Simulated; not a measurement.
**Single-point calculation of Ti**

Ti (slab, 12 atoms in the cell), computed with DFT, PBEsol, plane waves, PAW, no spin polarisation.

The structure derives from a Materials Project entry. Figures and captions count atoms from 1; the log counts them from 0 in places.

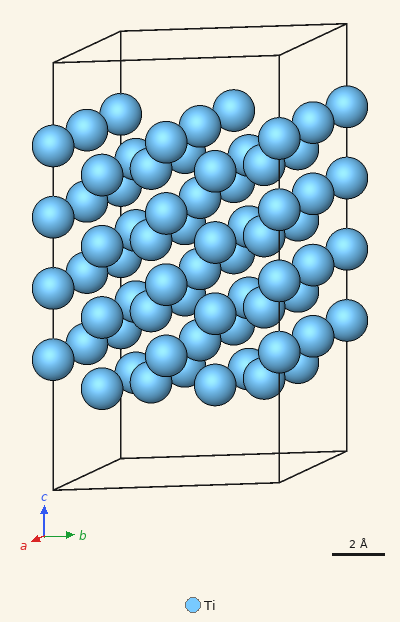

Fig. 1: The input geometry (spheres-only view of the 2 × 2 repeat of the cell, with the vacuum cut short, seen slightly off an axis).

Summary

| quantity | value |
| --- | --- |
| outcome | converged |
| electrons treated | 144 |
| free energy | −29681.4876 eV |
| Fermi energy | 4.532 eV |
| gap on the k-point mesh | none (metallic) |
| largest force (length of the vector) | 1.148 eV/Å |
| hardware | 1 thread of AMD EPYC (Zen 5), 32 GiB of memory available, shared host |
| wall time | 36 s |
| peak memory | 1 GiB |

Notes

Settings chosen away from the usual ones: kpoints.mp_grid.shift set to [0.5, 0.5, 0.0]. Warnings of the run: the k-point mesh lowers the symmetry that the run can use.

Input
```yaml
crystal:
  lattice:
    - [4.5152900523, 0.0, 0.0]
    - [-2.2576450261, 3.9103558907, 0.0]
    - [0.0, 0.0, 24.7957777699]
  atoms:
    - { symbol: Ti, position: [0.3333333333, 0.6666666667, 0.3024708509] }
    - { symbol: Ti, position: [0.6666666667, 0.3333333333, 0.3024708509] }
    - { symbol: Ti, position: [0.0, 0.0, 0.3589077506] }
    - { symbol: Ti, position: [0.3333333333, 0.6666666667, 0.4153446504] }
    - { symbol: Ti, position: [0.6666666667, 0.3333333333, 0.4153446504] }
    - { symbol: Ti, position: [0.0, 0.0, 0.4717815501] }
    - { symbol: Ti, position: [0.3333333333, 0.6666666667, 0.5282184499] }
    - { symbol: Ti, position: [0.6666666667, 0.3333333333, 0.5282184499] }
    - { symbol: Ti, position: [0.0, 0.0, 0.5846553496] }
    - { symbol: Ti, position: [0.3333333333, 0.6666666667, 0.6410922494] }
    - { symbol: Ti, position: [0.6666666667, 0.3333333333, 0.6410922494] }
    - { symbol: Ti, position: [0.0, 0.0, 0.6975291491] }
basis:
  ecutwfc: 420
kpoints:
  mp_grid: { grid: [9, 9, 1], shift: [0.5, 0.5, 0.0] }
hamiltonian:
  xc: pbesol
scf:
  occupations: { method: gaussian, width: 0.1 }
output:
  forces: true
  eigenvalues: true
  stress: true
efield:
  axis: 3
  dipole_correction: true
  ramp_width: 0.04
```

Command:
```bash
dft run input.yaml --threads 1 --pin off --max-ram 2560MiB --backend cpu --events-out ev --progress --plain --runs-dir out
```

What the program printed
```
Warning: crystal.symmetry: narrowed to the stabiliser of the k-point mesh — unitary ops 12 → 4; excluded 8 operations that carry a point of the 9×9×1 mesh (shift [0.5, 0.5, 0]) off the mesh (the run samples exactly the mesh kpoints.mp_grid names, as under crystal.symmetry.detect: false, and its converged state has the mesh's symmetry, not the crystal's; ε∞, the Born charges and the force constants of a linear response (`dielectric:` by the response, `phonons.method: dfpt`) are averaged over those of the crystal's operations that the state keeps within a tolerance, where `mesh_tensors`, `unaveraged_element` or `gamma_mean_max_change_ev_ang2` stands beside them; a row that `dielectric.field_direction` solves alone is averaged likewise, with nothing beside; a Γ-centred mesh of equal divisions is mapped onto itself by every operation and keeps the whole group, as does a half-shifted one under kpoints.further_shifts: images)
Engine: dft, x86_64-unknown-linux-gnu
Pseudopotentials: kind: paw
Pseudopotential: Ti, paw, valence charge 12, recommended cutoff 420 eV (normal), Ti.paw
Functional definition: PBEsol
  exchange = pbesol_x
  correlation = pbesol_c
Crystal: 12 atoms, lattice volume = 437.804 Å³
Basis set: ecut = 420 eV, 8537 PW (Γ), exchange–correlation on 64×64×360 points (8 copies of the dense FFT grid, shifted against one another)
Bands: 87, of which v1, the nominal top of the filled ones, is band 72 counted from 1 (71 counted from 0)
Symmetry: 4 space group operations
k-points: 25 of 81
Non-local potential: Ti, projectors of the file, l = 0: 3, l = 1: 2, l = 2: 3, l = 3: 1
PAW form: soft (Blöchl's): semilocal exchange-correlation on the pseudo side does not see the compensation charge
PAW frozen core: Ti, regenerated for the run's functional, and the local potential with it (the file was generated under x = pbe(κ = 0.804, μ = 0.2195149727645171), c = pbe(β = 0.06672455060314922))
PAW one-centre angular grid: Ti, 590 points (default); XC on 64 Gauss nodes
Initial density: superposition of atomic densities (neutral atoms: chi_scale 0, normalization atom), corrected by the library's trained network
Initial wavefunctions: pseudopotential atomic-orbital guess
Functional: x = pbesol(κ = 0.804, μ = 0.12345679012345678), c = pbesol(β = 0.046)
SCF iter   1: F=—  HF=-29681.662266 eV  |F-HF|=—  |Δ(HF+E_count)|=         —  Δρ=1.48e-2  dr2=5.01e0  ethr=1.77e-3  p=0.013 e·Å  D=5.42e-3 V/Å  ΔV_dip=-0.13 eV  dr2_dipole=1.98e0  V_vac-E_F(+/−)=3.40/3.54 eV  ⟨swp⟩=9.8  Hψ=10117  notcnv=0
efield: sawtooth ramp at fractional position 0.9800 (placed from the atoms, in the widest stretch of the axis that holds none; the zero of the levels goes with the place), width 0.0400; the density the first Hamiltonian is built on has a dipole p = 0.013 e·Å; the dipole correction subtracts the counter field D = 5.42e-3 V/Å, which shifts the + side's vacuum level by -0.13 eV against the − side's; the planar-averaged density in the ramp window peaks in size at 7.5e-5 e/Å³
preconditioner: auto → LDOS  [metal: Δε(μ)=0.004 eV  Ē_g=2.295 eV  σ=0.100 eV  W_gap=0.02  n_scr=94 (ndim 8)  ℏωp=12.3 eV  f_vac=0.471  D(μ)=11.30/eV (n_scr^D=82)  β→1.0]
SCF iter   2: F=—  HF=-29681.809903 eV  |F-HF|=—  |Δ(HF+E_count)|=   1.48e-1  Δρ=2.48e-2  dr2=8.57e0  ethr=1.77e-3  p=0.046 e·Å  D=1.91e-2 V/Å  ΔV_dip=-0.47 eV  dr2_dipole=2.37e0  V_vac-E_F(+/−)=3.23/3.70 eV  ⟨swp⟩=3.8  Hψ=3592  notcnv=0  defer=106
SCF iter   3: F=—  HF=-29681.487430 eV  |F-HF|=—  |Δ(HF+E_count)|=   3.22e-1  Δρ=3.19e-3  dr2=8.87e-2  ethr=1.77e-3  p=0.041 e·Å  D=1.69e-2 V/Å  ΔV_dip=-0.42 eV  dr2_dipole=1.42e-2  V_vac-E_F(+/−)=3.24/3.65 eV  ⟨swp⟩=2.9  Hψ=3092  notcnv=0  defer=108
SCF iter   4: F=—  HF=-29681.486831 eV  |F-HF|=—  |Δ(HF+E_count)|=   6.00e-4  Δρ=7.86e-4  dr2=5.37e-3  ethr=6.16e-5  p=0.044 e·Å  D=1.80e-2 V/Å  ΔV_dip=-0.45 eV  dr2_dipole=6.91e-4  V_vac-E_F(+/−)=3.22/3.67 eV  ⟨swp⟩=2.0  Hψ=2983  notcnv=0  defer=92
SCF iter   5: F=—  HF=-29681.487081 eV  |F-HF|=—  |Δ(HF+E_count)|=   2.50e-4  Δρ=5.11e-4  dr2=7.33e-3  ethr=3.73e-6  p=0.045 e·Å  D=1.85e-2 V/Å  ΔV_dip=-0.46 eV  dr2_dipole=3.79e-3  V_vac-E_F(+/−)=3.22/3.68 eV  ⟨swp⟩=2.1  Hψ=2730  notcnv=0  defer=87
SCF iter   6: F=—  HF=-29681.487192 eV  |F-HF|=—  |Δ(HF+E_count)|=   1.11e-4  Δρ=2.32e-4  dr2=7.91e-4  ethr=3.73e-6  p=0.045 e·Å  D=1.86e-2 V/Å  ΔV_dip=-0.46 eV  dr2_dipole=2.89e-4  V_vac-E_F(+/−)=3.22/3.68 eV  ⟨swp⟩=1.5  Hψ=2112  notcnv=0  defer=87
SCF iter   7: F=—  HF=-29681.487246 eV  |F-HF|=—  |Δ(HF+E_count)|=   5.43e-5  Δρ=5.54e-5  dr2=8.67e-5  ethr=5.50e-7  p=0.045 e·Å  D=1.88e-2 V/Å  ΔV_dip=-0.47 eV  dr2_dipole=4.05e-5  V_vac-E_F(+/−)=3.22/3.68 eV  ⟨swp⟩=2.0  Hψ=2359  notcnv=0  defer=87
SCF iter   8: F=—  HF=-29681.487553 eV  |F-HF|=—  |Δ(HF+E_count)|=   3.07e-4  Δρ=3.94e-5  dr2=1.64e-5  ethr=6.02e-8  p=0.046 e·Å  D=1.88e-2 V/Å  ΔV_dip=-0.47 eV  dr2_dipole=1.54e-6  V_vac-E_F(+/−)=3.22/3.68 eV  ⟨swp⟩=2.2  Hψ=2731  notcnv=0  defer=87
SCF iter   9: F=—  HF=-29681.487554 eV  |F-HF|=—  |Δ(HF+E_count)|=   9.93e-7  Δρ=1.72e-5  dr2=3.17e-6  ethr=1.14e-8  p=0.046 e·Å  D=1.88e-2 V/Å  ΔV_dip=-0.47 eV  dr2_dipole=8.68e-8  V_vac-E_F(+/−)=3.22/3.68 eV  ⟨swp⟩=2.0  Hψ=2647  notcnv=0  defer=87
SCF iter  10: F=—  HF=-29681.487555 eV  |F-HF|=—  |Δ(HF+E_count)|=   5.28e-7  Δρ=6.22e-6  dr2=4.08e-7  ethr=2.20e-9  p=0.046 e·Å  D=1.89e-2 V/Å  ΔV_dip=-0.47 eV  dr2_dipole=1.00e-8  V_vac-E_F(+/−)=3.22/3.68 eV  ⟨swp⟩=2.2  Hψ=2607  notcnv=0  defer=87
SCF iter  11: F=-29681.487555 eV  HF=-29681.487555 eV  |F-HF|=4.02e-8  |Δ(HF+E_count)|=   1.50e-7  Δρ=2.47e-6  dr2=6.42e-8  ethr=6.94e-11  p=0.046 e·Å  D=1.89e-2 V/Å  ΔV_dip=-0.47 eV  dr2_dipole=8.57e-10  V_vac-E_F(+/−)=3.22/3.68 eV  ⟨swp⟩=16.7  Hψ=9345  notcnv=0
SCF 1 converged in 11 iterations: F = -29681.487555 eV  dr2 = 6.42e-8
  greatest PAW one-centre occupation: 0.999 electrons in one spin orbital (limit 2), on the Ti atom at site 5 (counted from 0), in its partial waves of l = 0
```

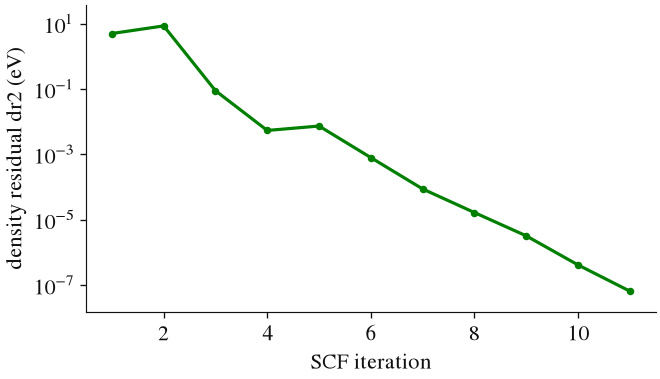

Fig. 2: Convergence of the self-consistent field: density residual dr2 against the SCF iteration. The residual falls almost steadily, with no more than small rises.

```
SCF converged after 11 iterations
Free energy (F): -29681.487555 eV
Harris-Foulkes:  -29681.487555 eV  (|F-HF|=4.02e-8)
Internal energy: -29681.424924 eV  (E = F + TS)
E sigma→0 (E₀):  -29681.456239 eV
Entropy (-TS):   -0.062631 eV (-5.219 meV/atom)
Fermi energy:    4.531661 eV
Dipole field:    D = 0.018835 V/Å  (p = 0.045570 e·Å, saw-weighted, corrected)
Work function:   Φ+ = 3.2169 eV   Φ− = 3.6839 eV
Levels:          The Fermi level and band energies are counted from a zero that moves with the ramp; work functions are not
--- Per-component energies (eV) ---
  E_band       = -3137.401764
  E_kinetic    = 3269.810294
  E_local      = -142823.052591  (includes V_loc(G=0)·N_el)
  E_nonlocal   = 120.657490
  E_hartree    = 69899.975170
  E_xc         = -1156.209085
  E_vxc        = -1452.508214  (∫ρ·V_xc dr)
  E_paw        = -12274.046546  (= ΣΔE_a)
  E_vpaw       = -2052.865380  (= ΣTr[D̂ρ^β])
  E_aug_tail   = 0.001362  (compensation charges beyond the density's cutoff)
  E_efield     = 0.000429  (sawtooth field / dipole correction)
  E_vefield    = 0.633440  (∫n·V_field dr)
  E_ewald      = 53279.765942
  E_core_change = 1.672612  (= ΣΔE_core)
  E_smearing   = -0.062631  (= −TS)
  E_closure    = -0.000000  (closes the sum)
  Σ components = -29681.487555   (vs F -29681.487555, Δ=0.00e0)
--- Forces (eV/Å), atoms counted from 1 ---
  atom   1  Ti     0.01030414    -0.00594910     0.79842350
  atom   2  Ti    -0.01030414     0.00594910     0.79842350
  atom   3  Ti    -0.00000000     0.00000000    -1.07016816
  atom   4  Ti     0.00438589    -0.00253219    -0.12617034
  atom   5  Ti    -0.00438589     0.00253219    -0.12617034
  atom   6  Ti    -0.00000000     0.00000000    -0.05454428
  atom   7  Ti    -0.00470262     0.00271506    -0.09795875
  atom   8  Ti     0.00470262    -0.00271506    -0.09795875
  atom   9  Ti     0.00000000    -0.00000000     0.57270300
  atom  10  Ti    -0.00114344     0.00066017     0.27569754
  atom  11  Ti     0.00114344    -0.00066017     0.27569754
  atom  12  Ti    -0.00000000     0.00000000    -1.14781041
  max |Σ_I F_I| component: 1.64e-4 eV/Å
--- Stress (GPa, compression-positive) ---
       -1.823681      -0.004210      -0.000000
       -0.004210      -1.828543      -0.000000
       -0.000000      -0.000000      -2.245225
  P = ⅓ Tr σ = -1.9658 GPa (-19.658 kbar)
--- Band table (eV; the first three rows and the last of 25) ---
  k-point 0: bands = ["-52.4944", "-52.0449", "-51.9900", "-51.9503", "-51.8866", "-51.8609", "-51.7847", "-51.7546", "-51.7095", "-51.6708", "-51.5989", "-51.5602", "-28.9735", "-28.8157", "-28.8153", "-28.5430", "-28.5272", "-28.5210", "-28.4892", "-28.4791", "-28.4522", "-28.4478", "-28.4397", "-28.4168", "-28.4139", "-28.3825", "-28.3585", "-28.3555", "-28.3529", "-28.3455", "-28.3341", "-28.3234", "-28.3174", "-28.2855", "-28.1868", "-28.1540", "-28.1134", "-28.0227", "-27.9424", "-27.8536", "-27.8490", "-27.8389", "-27.8255", "-27.8112", "-27.7749", "-27.7596", "-27.7500", "-27.7341", "-1.2614", "-0.4832", "0.6044", "1.7081", "2.4698", "2.4806", "2.6744", "2.7936", "2.8657", "2.9031", "2.9401", "2.9997", "3.1618", "3.2005", "3.2362", "3.3216", "3.4053", "3.4631", "3.6057", "3.6799", "4.0708", "4.0832", "4.2135", "4.2303", "4.5236", "4.8638", "5.0765", "5.2320", "5.2365", "5.6009", "5.6077", "5.6471", "5.6563", "5.6996", "5.7166", "5.7179", "5.7341", "5.7417", "5.8287"]
  k-point 1: bands = ["-52.4939", "-52.0409", "-51.9833", "-51.9457", "-51.8804", "-51.8506", "-51.7759", "-51.7430", "-51.7230", "-51.6843", "-51.6125", "-51.5737", "-28.9776", "-28.8264", "-28.8224", "-28.5822", "-28.5611", "-28.5534", "-28.5345", "-28.5096", "-28.4750", "-28.4651", "-28.4333", "-28.4093", "-28.3939", "-28.3679", "-28.3556", "-28.3324", "-28.3033", "-28.2872", "-28.2783", "-28.2692", "-28.2675", "-28.2540", "-28.1967", "-28.1374", "-28.1056", "-28.0328", "-27.9500", "-27.8921", "-27.8617", "-27.8584", "-27.8305", "-27.8169", "-27.8001", "-27.7860", "-27.7533", "-27.7275", "-0.9057", "-0.1552", "0.8709", "1.8361", "2.4800", "2.5841", "2.6120", "2.7570", "2.8514", "2.9156", "2.9898", "3.0134", "3.0610", "3.1492", "3.3141", "3.3284", "3.3643", "3.5650", "3.6785", "3.8009", "3.8435", "3.9623", "4.2057", "4.4280", "4.5781", "4.9106", "5.1397", "5.2357", "5.3907", "5.4169", "5.4748", "5.5215", "5.5366", "5.5610", "5.5759", "5.6081", "5.6870", "5.6976", "5.7221"]
  k-point 2: bands = ["-52.4932", "-52.0360", "-51.9754", "-51.9401", "-51.8677", "-51.8331", "-51.7601", "-51.7446", "-51.7236", "-51.7060", "-51.6342", "-51.5952", "-28.9845", "-28.8409", "-28.8239", "-28.6293", "-28.5827", "-28.5707", "-28.5484", "-28.5179", "-28.4983", "-28.4951", "-28.4218", "-28.4130", "-28.3816", "-28.3779", "-28.3192", "-28.3001", "-28.2639", "-28.2583", "-28.2403", "-28.2290", "-28.2108", "-28.2013", "-28.1879", "-28.1085", "-28.0876", "-28.0476", "-27.9619", "-27.9429", "-27.9139", "-27.8738", "-27.8728", "-27.8356", "-27.8203", "-27.7877", "-27.7457", "-27.7163", "-0.3056", "0.3927", "1.2957", "2.0416", "2.2552", "2.4147", "2.5345", "2.6234", "2.6939", "2.7368", "2.8918", "3.1850", "3.2197", "3.2305", "3.4604", "3.5071", "3.5320", "3.6409", "3.6931", "3.7680", "4.0115", "4.0948", "4.2009", "4.5562", "4.6908", "4.8255", "5.0264", "5.0859", "5.1696", "5.1805", "5.2019", "5.2689", "5.3079", "5.3799", "5.4457", "5.5024", "5.6061", "5.6212", "5.7042"]
  k-point 24: bands = ["-52.4926", "-52.0318", "-51.9688", "-51.9355", "-51.8451", "-51.8067", "-51.7744", "-51.7361", "-51.7353", "-51.6951", "-51.6641", "-51.6255", "-28.9910", "-28.8571", "-28.8206", "-28.6703", "-28.6096", "-28.5731", "-28.5296", "-28.5244", "-28.5234", "-28.4455", "-28.4403", "-28.4129", "-28.3978", "-28.3294", "-28.3146", "-28.3057", "-28.2827", "-28.2467", "-28.2361", "-28.1914", "-28.1832", "-28.1358", "-28.1166", "-28.0811", "-28.0719", "-28.0481", "-28.0046", "-27.9738", "-27.9375", "-27.9265", "-27.9006", "-27.8902", "-27.8134", "-27.7806", "-27.7407", "-27.7060", "1.0321", "1.1674", "1.5346", "1.7072", "1.8849", "1.9799", "2.1983", "2.4570", "2.6203", "2.7702", "2.8965", "3.1862", "3.3661", "3.4288", "3.6396", "3.6693", "3.9242", "3.9247", "3.9422", "4.0902", "4.1954", "4.2461", "4.2756", "4.3306", "4.3934", "4.6006", "4.6060", "4.7329", "4.8465", "4.9453", "5.0902", "5.1108", "5.1225", "5.1512", "5.2949", "5.4421", "5.4645", "5.5720", "5.6022"]
```

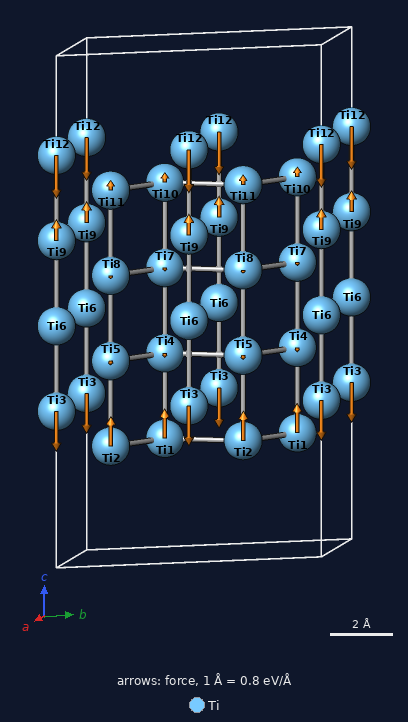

Fig. 3: Forces on the atoms as orange arrows (ball-and-stick view of the 1 × 2 repeat of the cell, with the vacuum cut short, seen slightly off an axis; atoms are numbered from 1 in the order of the input); the smallest are left out. The largest act on Ti12 (1.15 eV/Å); Ti3 (1.07 eV/Å); Ti1, Ti2 (0.80 eV/Å); Ti9 (0.57 eV/Å). The geometry is not a stationary point of this energy.
